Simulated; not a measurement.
## λ, α²F and ρ(T) of MoP2 (Cmc2_1)

Aim: how strongly do electrons couple to phonons in MoP2 (Cmc2_1), and what resistivity does that give?

Method: DFT PBEsol, scalar-relativistic, plane waves, PAW; PAW set soft_1.

**1. Set-up**

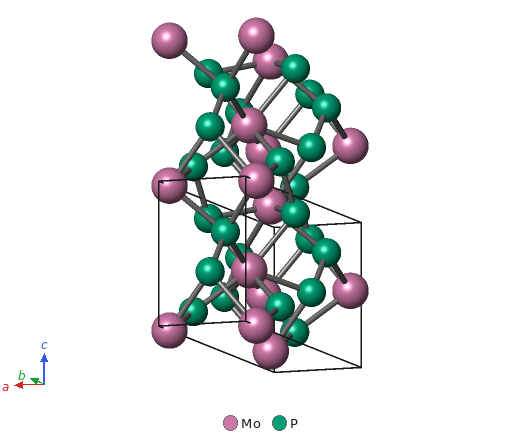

The starting structure, seen from a free direction (molybdenum pink, phosphorus teal). 1×1×2 cells are drawn. This picture shows the conventional cell, with its axes. Some periodic images of atoms are drawn too.

**2. Relaxation**

The structure is brought to rest under this functional.

Input file input.yaml:

```yaml
crystal:
  lattice:
    - [1.5816962839, -5.5984783355, 0.0]
    - [1.5816962839, 5.5984783355, 0.0]
    - [0.0, 0.0, 4.99442287]
  atoms:
    - { symbol: Mo, position: [0.90647496, 0.09352504, 0.49906604] }
    - { symbol: Mo, position: [0.09352504, 0.90647496, 0.99906604] }
    - { symbol: P, position: [0.5691203, 0.4308797, 0.38022744] }
    - { symbol: P, position: [0.4308797, 0.5691203, 0.88022744] }
    - { symbol: P, position: [0.29964667, 0.70035333, 0.19570753] }
    - { symbol: P, position: [0.70035333, 0.29964667, 0.69570753] }
kpoints:
  mp_grid: { grid: [8, 8, 6] }
hamiltonian:
  xc: pbesol
  pseudopotentials: { kind: paw, paw: { folder: soft_1 }, xc_functional: pbe }
scf:
  occupations: { method: gaussian, width: 0.1 }
output:
  forces: true
  stress: true
  eigenvalues: true
relax:
  adjacent_minimum: "off"
  f_tol: 0.005
  max_steps: 80
  cell: { stress_tol: 0.05 }
```

Launch:

```sh
> dft run input.yaml --threads 8 --pin off --max-ram 20480MiB --backend cpu --events-out ev --progress --plain --runs-dir out
```

Numbers of over 12 decimals in the logs are rounded to 6 here.

The program printed:

```text
Engine: dft, aarch64-unknown-linux-gnu
Pseudopotentials: kind: paw
Pseudopotential: Mo, paw, valence charge 14, recommended cutoff 420 eV (normal), soft_1/Mo.paw
Pseudopotential: P, paw, valence charge 5, recommended cutoff 420 eV (normal), soft_1/P.paw
Functional definition: PBEsol
  exchange = pbesol_x
  correlation = pbesol_c
Crystal: 6 atoms, lattice volume = 88.452 Å³
Basis set: ecut = 420 eV, 1743 PW (Γ), exchange–correlation on 80×80×72 points (8 copies of the dense FFT grid, shifted against one another)
Bands: 30, of which v1, the nominal top of the filled ones, is band 24 counted from 1 (23 counted from 0)
Symmetry: 4 space group operations
Space group: Cmc21 (ITA 36), of the structure as read, at distance tolerance 4.5e-5 Å
k-points: 84 of 384 (time reversal used)
Non-local potential: Mo, projectors of the file, l = 0: 3, l = 1: 2, l = 2: 2, l = 3: 1
Non-local potential: P, projectors of the file, l = 0: 2, l = 1: 2, l = 2: 1
PAW form: soft (Blöchl's): semilocal exchange-correlation on the pseudo side does not see the compensation charge
PAW frozen core: Mo, regenerated for the run's functional, and the local potential with it (the file was generated under x = pbe(κ = 0.804, μ = 0.219515), c = pbe(β = 0.066725))
PAW frozen core: P, regenerated for the run's functional, and the local potential with it (the file was generated under x = pbe(κ = 0.804, μ = 0.219515), c = pbe(β = 0.066725))
PAW one-centre angular grid: Mo, 590 points (default); XC on 64 Gauss nodes
PAW one-centre angular grid: P, 110 points (default); XC on 64 Gauss nodes
Initial density: superposition of atomic densities (chi_scale 0.1, normalization cell, long waves kept (reshape's long-wave potential 0.00 eV rms))
Initial wavefunctions: pseudopotential atomic-orbital guess
Functional: x = pbesol(κ = 0.804, μ = 0.123457), c = pbesol(β = 0.046)
SCF iter   1: F=—  HF=-12760.799874 eV  |F-HF|=—  |Δ(HF+E_count)|=         —  Δρ=8.35e-2  dr2=8.21e0  ethr=3.10e-3  ⟨swp⟩=6.8  Hψ=12385  notcnv=0
preconditioner: auto → Kerker (q_TF=auto, 2.464 Å⁻¹)  [metal: Δε(μ)=0.018 eV  Ē_g=7.958 eV  σ=0.100 eV  W_gap=0.10  n_scr=22 (ndim 8)  ℏωp=22.3 eV  f_vac=0.000  D(μ)=1.03/eV (n_scr^D=4)]
SCF iter   2: F=—  HF=-12759.324816 eV  |F-HF|=—  |Δ(HF+E_count)|=    1.48e0  Δρ=4.26e-2  dr2=1.78e0  ethr=3.10e-3  ⟨swp⟩=3.6  Hψ=5557  notcnv=0  defer=114
SCF iter   3: F=—  HF=-12758.929459 eV  |F-HF|=—  |Δ(HF+E_count)|=   3.95e-1  Δρ=7.48e-3  dr2=4.89e-2  ethr=3.10e-3  ⟨swp⟩=2.2  Hψ=3756  notcnv=0  defer=114
SCF iter   4: F=—  HF=-12758.922071 eV  |F-HF|=—  |Δ(HF+E_count)|=   7.39e-3  Δρ=2.09e-3  dr2=5.15e-3  ethr=1.02e-4  ⟨swp⟩=2.3  Hψ=4976  notcnv=0  defer=112
SCF iter   5: F=—  HF=-12758.921170 eV  |F-HF|=—  |Δ(HF+E_count)|=   9.01e-4  Δρ=7.52e-4  dr2=1.01e-3  ethr=1.07e-5  ⟨swp⟩=2.1  Hψ=4038  notcnv=0  defer=112
SCF iter   6: F=—  HF=-12758.921023 eV  |F-HF|=—  |Δ(HF+E_count)|=   1.47e-4  Δρ=1.79e-4  dr2=5.74e-5  ethr=2.10e-6  ⟨swp⟩=2.2  Hψ=3012  notcnv=0  defer=112
SCF iter   7: F=—  HF=-12758.921012 eV  |F-HF|=—  |Δ(HF+E_count)|=   1.09e-5  Δρ=1.41e-5  dr2=3.44e-7  ethr=1.20e-7  ⟨swp⟩=2.0  Hψ=3171  notcnv=0  defer=112
SCF iter   8: F=-12758.921012 eV  HF=-12758.921012 eV  |F-HF|=4.76e-9  |Δ(HF+E_count)|=   6.47e-8  Δρ=3.20e-6  dr2=9.70e-9  ethr=2.08e-10  ⟨swp⟩=12.1  Hψ=12303  notcnv=0
SCF 1 converged in 8 iterations: F = -12758.921012 eV  dr2 = 9.70e-9
  greatest PAW one-centre occupation: 0.999 electrons in one spin orbital (limit 2), on the Mo atom at site 1 (counted from 0), in its partial waves of l = 0
relax step   1: F+E_penalty+E_count = -12758.92101221 eV  Δ(F+E_penalty+E_count) = +0.000e0 eV  max|allowed force component| = 3.272e-1 eV/Å  Δτ_max = 0.0000 Å  P = -4.087 GPa  Ω = 88.452 Å³  (8 SCF iters, dr2 threshold 1.00e-7 eV, accepted)
Crystal: 6 atoms, lattice volume = 84.869 Å³
Basis set: ecut = 420 eV, 1651 PW (Γ), exchange–correlation on 80×80×72 points (8 copies of the dense FFT grid, shifted against one another)
Initial density: handed on by an earlier stage of this run
Initial wavefunctions: those handed on with the density
iter 1 solved again at ethr=7.40e-5 eV; its pass at ethr=3.10e-3 eV (dr2=3.55e-2 eV) is discarded
SCF iter   1: F=—  HF=-12758.942894 eV  |F-HF|=—  |Δ(HF+E_count)|=         —  Δρ=6.46e-3  dr2=3.59e-2  ethr=7.40e-5  ⟨swp⟩=1.0  Hψ=13824  notcnv=0
preconditioner: auto → Kerker (q_TF=auto, 2.481 Å⁻¹)  [metal: Δε(μ)=0.054 eV  Ē_g=7.714 eV  σ=0.100 eV  W_gap=0.30  n_scr=22 (ndim 8)  ℏωp=22.8 eV  f_vac=0.000  D(μ)=1.17/eV (n_scr^D=4)]
SCF iter   2: F=—  HF=-12758.936597 eV  |F-HF|=—  |Δ(HF+E_count)|=   6.30e-3  Δρ=3.79e-3  dr2=1.33e-2  ethr=7.40e-5  ⟨swp⟩=1.0  Hψ=2520  notcnv=0
SCF iter   3: F=—  HF=-12758.933063 eV  |F-HF|=—  |Δ(HF+E_count)|=   3.53e-3  Δρ=4.01e-4  dr2=1.92e-4  ethr=2.78e-5  ⟨swp⟩=2.3  Hψ=3710  notcnv=0
SCF iter   4: F=—  HF=-12758.933052 eV  |F-HF|=—  |Δ(HF+E_count)|=   1.10e-5  Δρ=1.08e-4  dr2=1.77e-5  ethr=4.00e-7  ⟨swp⟩=2.7  Hψ=4337  notcnv=0
iter 5 did not close the SCF: its close was put off for the readings that it lacked (scf_convergence_deferred on its scf_iter line)
SCF iter   5: F=-12758.933049 eV  HF=-12758.933049 eV  |F-HF|=2.69e-7  |Δ(HF+E_count)|=   2.84e-6  Δρ=1.95e-5  dr2=4.78e-7  ethr=3.69e-8  ⟨swp⟩=2.5  Hψ=3751  notcnv=0
SCF iter   6: F=-12758.933049 eV  HF=-12758.933049 eV  |F-HF|=4.76e-9  |Δ(HF+E_count)|=   5.48e-8  Δρ=5.12e-6  dr2=1.90e-8  ethr=9.95e-10  ⟨swp⟩=3.3  Hψ=10937  notcnv=0
SCF 2 converged in 6 iterations: F = -12758.933049 eV  dr2 = 1.90e-8
relax step   2: F+E_penalty+E_count = -12758.93304918 eV  Δ(F+E_penalty+E_count) = -1.204e-2 eV  max|allowed force component| = 2.642e-1 eV/Å  Δτ_max = 0.0607 Å  P = +2.194 GPa  Ω = 84.869 Å³  energy of the carried Pulay correction = +3.993e-4 eV  (6 SCF iters, dr2 threshold 6.00e-7 eV, accepted)
Crystal: 6 atoms, lattice volume = 86.228 Å³
Basis set: ecut = 420 eV, 1695 PW (Γ), exchange–correlation on 80×80×72 points (8 copies of the dense FFT grid, shifted against one another)
iter 1 solved again at ethr=2.41e-5 eV; its pass at ethr=3.10e-3 eV (dr2=1.16e-2 eV) is discarded
SCF iter   1: F=—  HF=-12758.965897 eV  |F-HF|=—  |Δ(HF+E_count)|=         —  Δρ=3.59e-3  dr2=1.16e-2  ethr=2.41e-5  ⟨swp⟩=1.1  Hψ=13281  notcnv=0
preconditioner: auto → Kerker (q_TF=auto, 2.475 Å⁻¹)  [metal: Δε(μ)=0.067 eV  Ē_g=7.637 eV  σ=0.100 eV  W_gap=0.33  n_scr=22 (ndim 8)  ℏωp=22.6 eV  f_vac=0.000  D(μ)=1.16/eV (n_scr^D=4)]
SCF iter   2: F=—  HF=-12758.963846 eV  |F-HF|=—  |Δ(HF+E_count)|=   2.05e-3  Δρ=2.09e-3  dr2=4.21e-3  ethr=2.41e-5  ⟨swp⟩=1.0  Hψ=2520  notcnv=0
SCF iter   3: F=—  HF=-12758.962731 eV  |F-HF|=—  |Δ(HF+E_count)|=   1.12e-3  Δρ=2.15e-4  dr2=6.67e-5  ethr=8.77e-6  ⟨swp⟩=2.4  Hψ=3772  notcnv=0
SCF iter   4: F=—  HF=-12758.962726 eV  |F-HF|=—  |Δ(HF+E_count)|=   4.54e-6  Δρ=6.19e-5  dr2=5.58e-6  ethr=1.39e-7  ⟨swp⟩=2.4  Hψ=4076  notcnv=0
iter 5 did not close the SCF: its close was put off for the readings that it lacked (scf_convergence_deferred on its scf_iter line)
SCF iter   5: F=-12758.962725 eV  HF=-12758.962725 eV  |F-HF|=7.72e-8  |Δ(HF+E_count)|=   9.33e-7  Δρ=1.02e-5  dr2=1.45e-7  ethr=1.16e-8  ⟨swp⟩=2.4  Hψ=3714  notcnv=0
SCF iter   6: F=-12758.962725 eV  HF=-12758.962725 eV  |F-HF|=1.19e-9  |Δ(HF+E_count)|=   1.18e-8  Δρ=2.79e-6  dr2=5.31e-9  ethr=3.01e-10  ⟨swp⟩=3.0  Hψ=9905  notcnv=0
SCF 3 converged in 6 iterations: F = -12758.962725 eV  dr2 = 5.31e-9
relax step   3: F+E_penalty+E_count = -12758.96272537 eV  Δ(F+E_penalty+E_count) = -2.968e-2 eV  max|allowed force component| = 5.548e-2 eV/Å  Δτ_max = 0.0285 Å  P = -0.044 GPa  Ω = 86.228 Å³  energy of the carried Pulay correction = +2.458e-4 eV  (6 SCF iters, dr2 threshold 6.00e-7 eV, accepted)
[...]
relax step   4: F+E_penalty+E_count = -12758.96308059 eV  Δ(F+E_penalty+E_count) = -3.552e-4 eV  max|allowed force component| = 3.717e-2 eV/Å  Δτ_max = 0.0019 Å  P = +0.031 GPa  Ω = 86.202 Å³  energy of the carried Pulay correction = +2.488e-4 eV  (6 SCF iters, dr2 threshold 1.92e-7 eV, accepted)
[...]
relax step   5: F+E_penalty+E_count = -12758.96295974 eV  Δ(F+E_penalty+E_count) = +1.209e-4 eV  max|allowed force component| = 4.162e-2 eV/Å  Δτ_max = 0.0034 Å  P = -0.246 GPa  Ω = 86.297 Å³  energy of the carried Pulay correction = +2.382e-4 eV  (6 SCF iters, dr2 threshold 8.63e-8 eV, rejected (line search))
[...]
relax step   6: F+E_penalty+E_count = -12758.96322602 eV  Δ(F+E_penalty+E_count) = -1.454e-4 eV  max|allowed force component| = 3.805e-3 eV/Å  Δτ_max = 0.0017 Å  P = +0.012 GPa  Ω = 86.207 Å³  energy of the carried Pulay correction = +2.482e-4 eV  (7 SCF iters, accepted)
Initial wavefunctions: pseudopotential atomic-orbital guess (no wavefunctions were taken with the density)
iter 1 solved again at ethr=1.37e-7 eV; its pass at ethr=3.10e-3 eV (dr2=6.58e-5 eV) is discarded
SCF iter   1: F=—  HF=-12758.962982 eV  |F-HF|=—  |Δ(HF+E_count)|=         —  Δρ=2.41e-5  dr2=7.52e-8  ethr=1.37e-7  ⟨swp⟩=3.6  Hψ=19594  notcnv=0
preconditioner: auto → Kerker (q_TF=auto, 2.475 Å⁻¹)  [metal: Δε(μ)=0.007 eV  Ē_g=7.635 eV  σ=0.100 eV  W_gap=0.04  n_scr=22 (ndim 8)  ℏωp=22.6 eV  f_vac=0.000  D(μ)=1.15/eV (n_scr^D=4)]
SCF iter   2: F=—  HF=-12758.962989 eV  |F-HF|=—  |Δ(HF+E_count)|=   7.77e-6  Δρ=1.26e-5  dr2=1.92e-8  ethr=1.57e-10  ⟨swp⟩=2.3  Hψ=4541  notcnv=0
SCF iter   3: F=—  HF=-12758.962989 eV  |F-HF|=—  |Δ(HF+E_count)|=   1.60e-8  Δρ=6.66e-7  dr2=1.29e-10  ethr=3.99e-11  ⟨swp⟩=3.0  Hψ=4538  notcnv=0
iter 4 did not close the SCF: its close was put off for the readings that it lacked (scf_convergence_deferred on its scf_iter line)
SCF iter   4: F=-12758.962989 eV  HF=-12758.962989 eV  |F-HF|=7.28e-12  |Δ(HF+E_count)|=  3.64e-11  Δρ=1.02e-7  dr2=8.82e-12  ethr=1.00e-12  ⟨swp⟩=1.0  Hψ=2520  notcnv=0
iter 5 did not close the SCF: its close was put off for the readings that it lacked (scf_convergence_deferred on its scf_iter line)
SCF iter   5: F=-12758.962989 eV  HF=-12758.962989 eV  |F-HF|=0.00e0  |Δ(HF+E_count)|=  3.64e-12  Δρ=3.11e-8  dr2=6.56e-13  ethr=1.00e-12  ⟨swp⟩=1.0  Hψ=2520  notcnv=0
iter 6 did not close the SCF: its close was put off for the readings that it lacked (scf_convergence_deferred on its scf_iter line)
SCF iter   6: F=-12758.962989 eV  HF=-12758.962989 eV  |F-HF|=1.82e-12  |Δ(HF+E_count)|=  1.82e-12  Δρ=4.10e-9  dr2=1.30e-14  ethr=1.00e-12  ⟨swp⟩=1.0  Hψ=2520  notcnv=0
iter 7 did not close the SCF: its close was put off for the readings that it lacked (scf_convergence_deferred on its scf_iter line)
SCF iter   7: F=-12758.962989 eV  HF=-12758.962989 eV  |F-HF|=5.46e-12  |Δ(HF+E_count)|=  3.64e-12  Δρ=1.25e-9  dr2=2.19e-15  ethr=1.00e-12  ⟨swp⟩=1.0  Hψ=2520  notcnv=0
SCF iter   8: F=-12758.962989 eV  HF=-12758.962989 eV  |F-HF|=0.00e0  |Δ(HF+E_count)|=  5.46e-12  Δρ=3.06e-10  dr2=9.49e-17  ethr=1.00e-12  ⟨swp⟩=1.1  Hψ=5457  notcnv=0
SCF 7 converged in 8 iterations: F = -12758.962989 eV  dr2 = 9.49e-17
relax step   7: F+E_penalty+E_count = -12758.96298949 eV  Δ(F+E_penalty+E_count) = +2.365e-4 eV  max|allowed force component| = 3.791e-3 eV/Å  Δτ_max = 0.0000 Å  P = +0.010 GPa  Ω = 86.207 Å³  stress off target by 2.28e-2 GPa  SCF on the basis re-selected at this cell (its energy is not comparable with the rows above)  (8 SCF iters)
basis re-selected at this cell: Δ(F+E_penalty+E_count) = +2.365e-4 eV, ΔP = -0.001 GPa vs the last step (what re-selecting the basis moved, of the pressure what is left beyond the Pulay correction that the steps carried, after the strain that the cell walked since its last selection, with what the two solves' SCF thresholds leave and, on support functions, any second-order correction that the steps lacked; it is no m [...]
SCF converged after 8 iterations
Free energy (F): -12758.962989 eV
Harris-Foulkes:  -12758.962989 eV  (|F-HF|=0.00e0)
Internal energy: -12758.957264 eV  (E = F + TS)
E sigma→0 (E₀):  -12758.960127 eV
Entropy (-TS):   -0.005725 eV (-0.954 meV/atom)
Fermi energy:    14.857016 eV
--- Per-component energies (eV) ---
  E_band       = -122.803564
  E_kinetic    = 1133.571549
  E_local      = -2453.285291  (includes V_loc(G=0)·N_el)
  E_nonlocal   = 429.551246
  E_hartree    = 906.095198
  E_xc         = -646.013859
  E_vxc        = -691.968045  (∫ρ·V_xc dr)
  E_paw        = -8481.885651  (= ΣΔE_a)
  E_vpaw       = -352.863511  (= ΣTr[D̂ρ^β])
  E_aug_tail   = 0.000093  (compensation charges beyond the density's cutoff)
  E_ewald      = -3647.593533
  E_core_change = 0.602984  (= ΣΔE_core)
  E_smearing   = -0.005725  (= −TS)
  E_closure    = 0.000000  (closes the sum)
  Σ components = -12758.962989   (vs F -12758.962989, Δ=0.00e0)
--- Forces (eV/Å), atoms counted from 1 ---
  atom   1  Mo     0.00000000    -0.00049046     0.00379060
  atom   2  Mo     0.00000000     0.00049046     0.00379060
  atom   3  P      0.00000000    -0.00179395    -0.00167086
  atom   4  P      0.00000000     0.00179395    -0.00167086
  atom   5  P      0.00000000     0.00092880    -0.00211962
  atom   6  P      0.00000000    -0.00092880    -0.00211962
  max |Σ_I F_I| component: 2.37e-7 eV/Å
--- Stress (GPa, compression-positive) ---
        0.007545       0.000000       0.000000
        0.000000       0.022760       0.000000
        0.000000       0.000000      -0.000103
  P = ⅓ Tr σ = 0.0101 GPa (0.101 kbar)
--- Band table (eV; the first three rows and the last of 84) ---
  k-point 0: bands = [... 20 lower, 12.9135, 13.4882, 13.7124, 14.0699, 15.2938, 15.9870, 16.2960, 16.7819, ... 2 higher]
  k-point 1: bands = [... 20 lower, 13.4368, 13.5657, 13.6775, 14.3357, 15.4334, 16.0451, 16.4747, 17.0782, ... 2 higher]
  k-point 2: bands = [... 20 lower, 13.7386, 13.7587, 14.1391, 14.6693, 15.7280, 16.0555, 16.8898, 17.2618, ... 2 higher]
  k-point 83: bands = [... 20 lower, 13.3136, 13.3136, 13.8386, 13.8386, 16.1064, 16.1064, 17.5461, 17.5461, ... 2 higher]
--- Relaxed structure (6 steps of the walk, 5 accepted, 1 SCFs on fresh bases) ---
  F+E_penalty+E_count = -12758.96298949 eV   max|allowed force component| = 3.791e-3 eV/Å   (the final SCF, on the basis selected at the relaxed cell)
  cell:  # Å, volume = 86.2067 Å³
    - [1.563239, -5.568014, 0.0]
    - [1.563239, 5.568014, 0.0]
    - [0.0, 0.0, 4.952054]
  atoms:
    - { symbol: Mo, position: [0.906848, 0.093152, 0.497675] }
    - { symbol: Mo, position: [0.093152, 0.906848, 0.997675] }
    - { symbol: P, position: [0.569925, 0.430075, 0.379845] }
    - { symbol: P, position: [0.430075, 0.569925, 0.879845] }
    - { symbol: P, position: [0.296812, 0.703188, 0.197481] }
    - { symbol: P, position: [0.703188, 0.296812, 0.697481] }
```

It took 17 s on 8 threads of Arm Neoverse V2, shared host; peak memory 0.58 GiB; 2.2 min of CPU time.

The steps of the relaxation:

```tsv
step	energy less that of the first step (eV)	largest force component (eV/Å)	pressure (GPa)	volume (Å³)
1	0.0000	0.3272	-4.09	88.45
2	-0.0120	0.2642	2.19	84.87
3	-0.0417	0.0555	-0.04	86.23
4	-0.0421	0.0372	0.03	86.20
5	-0.0419	0.0416	-0.25	86.30
6	-0.0422	0.0038	0.01	86.21
7*	-0.0420	0.0038	0.01	86.21
```

Relaxation steps marked * repeat the geometry before them on a plane-wave basis chosen anew for their cell, so energy and pressure can jump there. Relaxation step 5 was tried and not accepted.

Forces are held to the 4 operations that the run works with; a distortion that breaks them can't arise in this run.

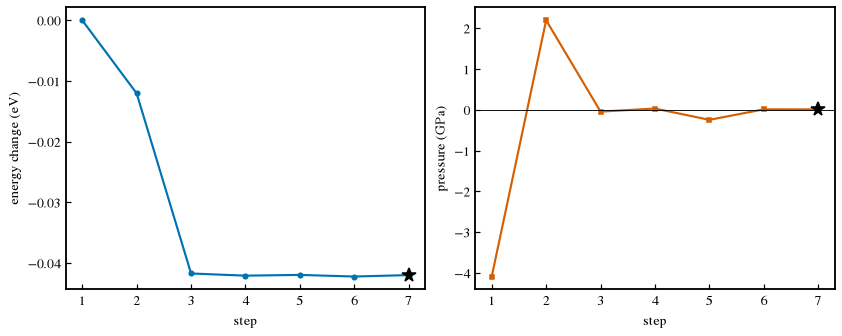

Energy and pressure along the relaxation. Stars mark steps on a basis chosen anew.

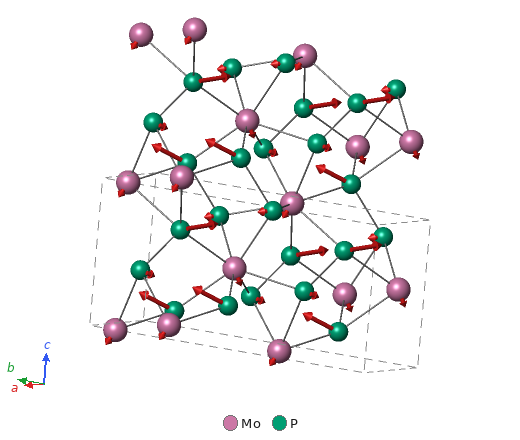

Displacements in the relaxation, exaggerated, measured against the changing cell; the longest in the cell stands for 0.03 Å. 1×1×2 conventional cells are drawn. Some periodic images of atoms are drawn too.

```tsv
conventional cell, symmetrised	before	after	change
a (Å)	3.163	3.126	-1.2 %
b (Å)	11.197	11.136	-0.5 %
c (Å)	4.994	4.952	-0.8 %
volume (Å³/atom)	14.74	14.37	-2.5 %
```

The atoms that moved most (Å, as changes of fractional coordinates times the final cell):

```tsv
atom	dx	dy	dz	length
P6	0.000	-0.032	0.009	0.033
P5	0.000	0.032	0.009	0.033
P4	0.000	0.009	-0.002	0.009
P3	0.000	-0.009	-0.002	0.009
Mo2	0.000	0.004	-0.007	0.008
Mo1	0.000	-0.004	-0.007	0.008
```

The relaxed structure:

```xyz
6
Lattice="1.5632 -5.5680 0.0000 1.5632 5.5680 0.0000 0.0000 0.0000 4.9521" Properties=species:S:1:pos:R:3 pbc="T T T"
Mo    1.5632   -4.5307    2.4645
Mo    1.5632    4.5307    4.9405
P     1.5632   -0.7787    1.8810
P     1.5632    0.7787    4.3570
P     1.5632    2.2627    0.9779
P     1.5632   -2.2627    3.4540
```

Numbers from this step:

```yaml
pressure: 0.01007 GPa
volume_per_atom: 14.37 Å³/atom
metallic_on_mesh: yes
gap_on_the_k_mesh: 0 eV
```

The largest force is now 0.0038 eV/Å and the largest stress component 0.023 GPa.

**3. Tight relaxation**

Phonons are second derivatives about the minimum, so the remaining forces must be small: the thresholds are tightened.

Input file input.yaml:

```yaml
crystal:
  lattice:
    - [1.5632393344, -5.5680135288, 0.0]
    - [1.5632393344, 5.5680135288, 0.0]
    - [0.0, 0.0, 4.9520537028]
  atoms:
    - { symbol: Mo, position: [0.9068484716, 0.0931515284, 0.4976750736] }
    - { symbol: Mo, position: [0.0931515284, 0.9068484716, 0.9976750736] }
    - { symbol: P, position: [0.5699251226, 0.4300748774, 0.37984514] }
    - { symbol: P, position: [0.4300748774, 0.5699251226, 0.87984514] }
    - { symbol: P, position: [0.2968121133, 0.7031878867, 0.1974807963] }
    - { symbol: P, position: [0.7031878867, 0.2968121133, 0.6974807963] }
kpoints:
  mp_grid: { grid: [10, 10, 6] }
hamiltonian:
  xc: pbesol
  pseudopotentials: { kind: paw, paw: { folder: soft_1 }, xc_functional: pbe }
scf:
  occupations: { method: methfessel_paxton, width: 0.2 }
output:
  forces: true
  stress: true
  eigenvalues: true
relax:
  adjacent_minimum: "off"
  f_tol: 0.001
  max_steps: 60
  cell: { stress_tol: 0.01 }
```

The program printed:

```text
[the first part of the log is left out]
  E_closure    = 0.000000  (closes the sum)
  Σ components = -12758.958735   (vs F -12758.958735, Δ=0.00e0)
--- Forces (eV/Å), atoms counted from 1 ---
  atom   1  Mo     0.00000000    -0.00000009    -0.00012261
  atom   2  Mo     0.00000000     0.00000009    -0.00012261
  atom   3  P      0.00000000    -0.00012733     0.00021527
  atom   4  P     -0.00000000     0.00012733     0.00021527
  atom   5  P     -0.00000000     0.00015460    -0.00009252
[...]
--- Relaxed structure (5 steps of the walk, 4 accepted, 1 SCFs on fresh bases) ---
[...]
cell:  # Å, volume = 86.1815 Å³
    - [1.561856, -5.572234, 0]
    - [1.561856, 5.572234, 0]
    - [-1.3571907338773834e-19, 0, 4.951239]
  atoms:
    - { symbol: Mo, position: [0.906673, 0.093327, 0.497690] }
    - { symbol: Mo, position: [0.093327, 0.906673, 0.997690] }
    - { symbol: P, position: [0.569916, 0.430084, 0.379894] }
    - { symbol: P, position: [0.430084, 0.569916, 0.879894] }
    - { symbol: P, position: [0.296743, 0.703257, 0.197417] }
    - { symbol: P, position: [0.703257, 0.296743, 0.697417] }
[key lines of the parts left out:]
P = ⅓ Tr σ = 0.0010 GPa (0.010 kbar)
```

Elapsed: 20 s, on 8 threads; peak memory 0.65 GiB; 2.5 min of CPU time.

Little changed from the start: no atom moved by 0.005 Å and no cell edge by 0.1 %.

Numbers from this step:

```yaml
pressure: 0.001002 GPa
volume_per_atom: 14.36 Å³/atom
```

The largest force is now 2.2e-4 eV/Å and the largest stress component 0.0028 GPa, small enough for phonons.

(Part 1 of 3 ends here.)

[Logs are printed without paths, hosts, clocks, repeated set-up lines and the standing remarks that a program may print on its own settings, such as how far it seeks lower states.]

[Hosts, paths, dates, database ids (printed as entryN), source tags and the programs' standing remarks are cut or masked in the printed files.]
